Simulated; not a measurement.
Single-point calculation, with input and output: AgI

The run: single-point calculation of AgI (2 atoms in the cell). Method and program: DFT, PBE, plane waves, PAW, no spin polarisation.

The structure derives from a Materials Project entry. Figures and captions count atoms from 1; the log counts them from 0 in places.

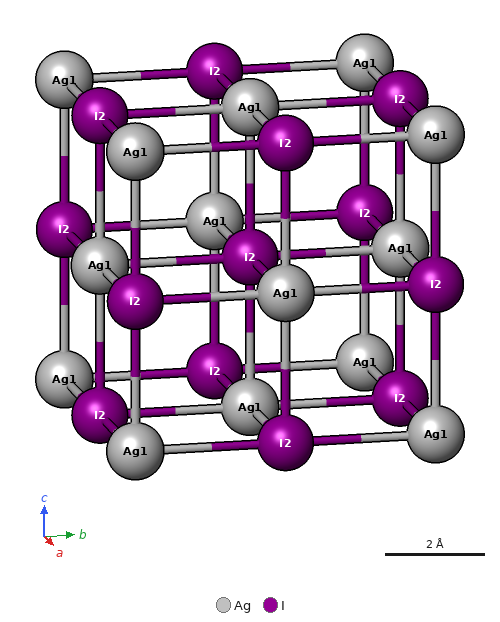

Figure 1. The structure (ball-and-stick view of the cell 4 times as large as that of the calculation, set on its symmetry axes, seen slightly off an axis; atoms are numbered from 1 in the order of the input). Near neighbours in the crystal (not all of them lie inside the picture): Ag has 6 I at 3.13 Å; I has 6 Ag at 3.13 Å.

### Results in brief

| quantity | value |
| --- | --- |
| outcome | converged |
| space group (tolerance 0.01 Å) | Fm-3m (225) |
| electrons treated | 36 |
| free energy | −15103.8018 eV |
| Fermi energy | 8.431 eV |
| gap on the k-point mesh | 0.86 eV |
| pressure | −1.61 GPa |
| largest force (length of the vector) | under 0.001 eV/Å |
| hardware | 1 thread of an x86-64 CPU, shared host |
| wall time | 4.5 s |
| peak memory | 0.36 GiB |

### Notes

Settings chosen away from the usual ones: scf.mixing.preconditioner set to kerker_dos.

### The input
```yaml
crystal:
  lattice:
    - [0.0, 3.13496242, 3.13496242]
    - [3.13496242, 0.0, 3.13496242]
    - [3.13496242, 3.13496242, 0.0]
  atoms:
    - { symbol: Ag, position: [0.0, 0.0, 0.0] }
    - { symbol: I, position: [0.5, 0.5, 0.5] }
basis:
  ecutwfc: 420
kpoints:
  mp_grid: { grid: [8, 8, 8] }
hamiltonian:
  xc: pbe
scf:
  occupations: { method: gaussian, width: 0.02 }
  mixing: { preconditioner: kerker_dos }
output:
  forces: true
  eigenvalues: true
  stress: true
```

Run as:
```bash
dft run input.yaml --threads 1 --pin off --max-ram 1331MiB --backend cpu --events-out ev --progress --plain --runs-dir out
```

### What the program printed
```
Engine: dft, x86_64-unknown-linux-gnu
Pseudopotentials: kind: paw
Pseudopotential: Ag, paw, valence charge 19, recommended cutoff 420 eV (normal), Ag.paw
Pseudopotential: I, paw, valence charge 17, recommended cutoff 420 eV (normal), I.paw
Functional definition: PBE
  parameter kappa = 0.804
  parameter beta = 0.06672455060314922
  exchange = pbe_x(kappa = kappa, mu = beta*pi^2/3)
  correlation = pbe_c(beta = beta)
Crystal: 2 atoms, lattice volume = 61.621 Å³
Basis set: ecut = 420 eV, 1243 PW (Γ), exchange–correlation on 60×60×60 points (8 copies of the dense FFT grid, shifted against one another)
Bands: 22, of which v1, the nominal top of the filled ones, is band 18 counted from 1 (17 counted from 0)
Symmetry: 48 space group operations
Space group: Fm-3m (ITA 225), of the structure as read, at distance tolerance 3.9e-5 Å
k-points: 29 of 512
Non-local potential: Ag, projectors of the file, l = 0: 3, l = 1: 2, l = 2: 2, l = 3: 1
Non-local potential: I, projectors of the file, l = 0: 2, l = 1: 2, l = 2: 2, l = 3: 2
PAW form: soft (Blöchl's): semilocal exchange-correlation on the pseudo side does not see the compensation charge
PAW one-centre angular grid: Ag, 590 points (default); XC on 64 Gauss nodes
PAW one-centre angular grid: I, 590 points (default); XC on 64 Gauss nodes
Initial density: superposition of atomic densities (neutral atoms: chi_scale 0, normalization atom), corrected by the library's trained network
Initial wavefunctions: pseudopotential atomic-orbital guess
Functional: x = pbe(κ = 0.804, μ = 0.2195149727645171), c = pbe(β = 0.06672455060314922)
SCF iter   1: F=—  HF=-15103.802008 eV  |F-HF|=—  |Δ(HF+E_count)|=         —  Δρ=6.90e-4  dr2=5.57e-4  ethr=1.77e-3  ⟨swp⟩=6.0  Hψ=3067  notcnv=0
SCF iter   2: F=—  HF=-15103.801809 eV  |F-HF|=—  |Δ(HF+E_count)|=   1.99e-4  Δρ=3.46e-4  dr2=6.22e-5  ethr=1.55e-6  ⟨swp⟩=3.7  Hψ=1688  notcnv=0
SCF iter   3: F=—  HF=-15103.801825 eV  |F-HF|=—  |Δ(HF+E_count)|=   1.57e-5  Δρ=1.63e-4  dr2=1.29e-5  ethr=1.73e-7  ⟨swp⟩=2.0  Hψ=1129  notcnv=0
SCF iter   4: F=—  HF=-15103.801831 eV  |F-HF|=—  |Δ(HF+E_count)|=   6.12e-6  Δρ=6.22e-5  dr2=1.17e-6  ethr=3.59e-8  ⟨swp⟩=2.0  Hψ=865  notcnv=0
iter 5 did not close the SCF: its close was put off for the readings that it lacked (scf_convergence_deferred on its scf_iter line)
SCF iter   5: F=-15103.801836 eV  HF=-15103.801836 eV  |F-HF|=1.70e-7  |Δ(HF+E_count)|=   5.22e-6  Δρ=1.02e-5  dr2=3.02e-8  ethr=3.25e-9  ⟨swp⟩=2.0  Hψ=899  notcnv=0
SCF iter   6: F=-15103.801836 eV  HF=-15103.801836 eV  |F-HF|=1.35e-9  |Δ(HF+E_count)|=   1.90e-7  Δρ=1.17e-6  dr2=5.78e-10  ethr=8.40e-11  ⟨swp⟩=3.6  Hψ=2674  notcnv=0
SCF 1 converged in 6 iterations: F = -15103.801836 eV  dr2 = 5.78e-10
  greatest PAW one-centre occupation: 1.000 electrons in one spin orbital (limit 2), on the Ag atom at site 0 (counted from 0), in its partial waves of l = 0
```

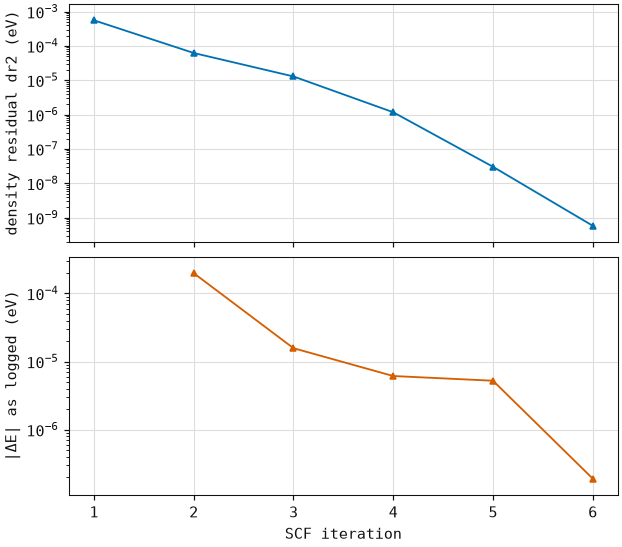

Figure 2. Convergence of the self-consistent field: density residual dr2 and size of the energy change against the SCF iteration. The residual falls at every step.

```
SCF converged after 6 iterations
Free energy (F): -15103.801836 eV
Harris-Foulkes:  -15103.801836 eV  (|F-HF|=1.35e-9)
Internal energy: -15103.801836 eV  (E = F + TS)
E sigma→0 (E₀):  -15103.801836 eV
Fermi energy:    8.431349 eV
--- Per-component energies (eV) ---
  E_band       = -725.531816
  E_kinetic    = 715.645561
  E_local      = -4858.292730  (includes V_loc(G=0)·N_el)
  E_nonlocal   = -7.632785
  E_hartree    = 2308.751720
  E_xc         = -310.619480
  E_vxc        = -360.306419  (∫ρ·V_xc dr)
  E_paw        = -8721.130487  (= ΣΔE_a)
  E_vpaw       = -832.450703  (= ΣTr[D̂ρ^β])
  E_aug_tail   = 0.000291  (compensation charges beyond the density's cutoff)
  E_ewald      = -4230.523926
  E_smearing   = -0.000000  (= −TS)
  E_closure    = 0.000000  (closes the sum)
  Σ components = -15103.801836   (vs F -15103.801836, Δ=0.00e0)
--- Forces (eV/Å), atoms counted from 1 ---
  atom   1  Ag    -0.00000000     0.00000000     0.00000000
  atom   2  I      0.00000000    -0.00000000    -0.00000000
  max |Σ_I F_I| component: 8.14e-29 eV/Å
--- Stress (GPa, compression-positive) ---
       -1.611441      -0.000000      -0.000000
        0.000000      -1.611441       0.000000
        0.000000       0.000000      -1.611441
  P = ⅓ Tr σ = -1.6114 GPa (-16.114 kbar)
--- Band table (eV; the first three rows and the last of 29) ---
  k-point 0: bands = ["-82.2958", "-45.8175", "-45.8175", "-45.8175", "-36.4899", "-36.4899", "-36.4897", "-36.4897", "-36.4897", "-4.4856", "5.0906", "5.0906", "5.1327", "5.1327", "5.1327", "6.8561", "6.8561", "6.8561", "8.9564", "16.2463", "16.2463", "16.2463"]
  k-point 1: bands = ["-82.2958", "-45.8176", "-45.8175", "-45.8175", "-36.4899", "-36.4899", "-36.4896", "-36.4896", "-36.4896", "-4.4230", "4.9345", "4.9345", "5.0408", "5.1542", "5.1542", "6.2060", "7.0617", "7.0617", "9.7752", "15.1788", "15.8544", "15.8544"]
  k-point 2: bands = ["-82.2958", "-45.8177", "-45.8176", "-45.8176", "-36.4899", "-36.4899", "-36.4896", "-36.4895", "-36.4895", "-4.2632", "4.5050", "4.6376", "4.6376", "5.2152", "5.2152", "5.6721", "7.4798", "7.4798", "10.9533", "14.0799", "14.7141", "14.7141"]
  k-point 28: bands = ["-82.2958", "-45.8178", "-45.8178", "-45.8177", "-36.4899", "-36.4897", "-36.4895", "-36.4895", "-36.4893", "-3.9321", "4.3390", "4.6712", "4.6712", "5.3728", "5.4195", "5.7050", "5.7050", "6.3017", "11.0147", "14.0081", "15.0312", "15.0312"]
```

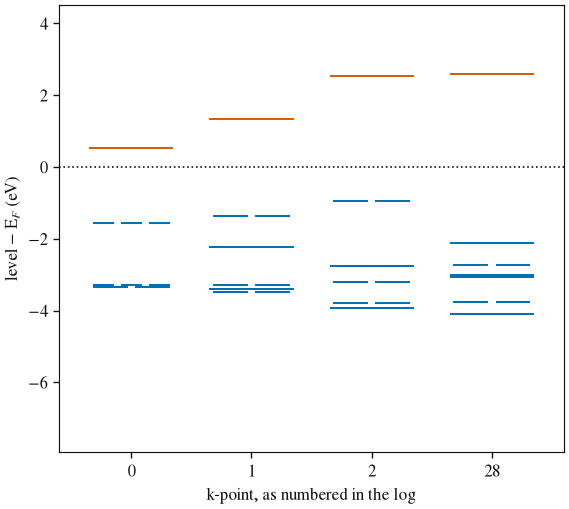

Figure 3. Kohn–Sham levels near the Fermi level (dotted) at the few k-points that the log prints; levels within 0.02 eV of each other stand side by side. Among these points the highest filled and lowest empty levels are 1.48 eV apart; the gap on the full mesh, 0.86 eV, has an edge at a point that isn't printed.
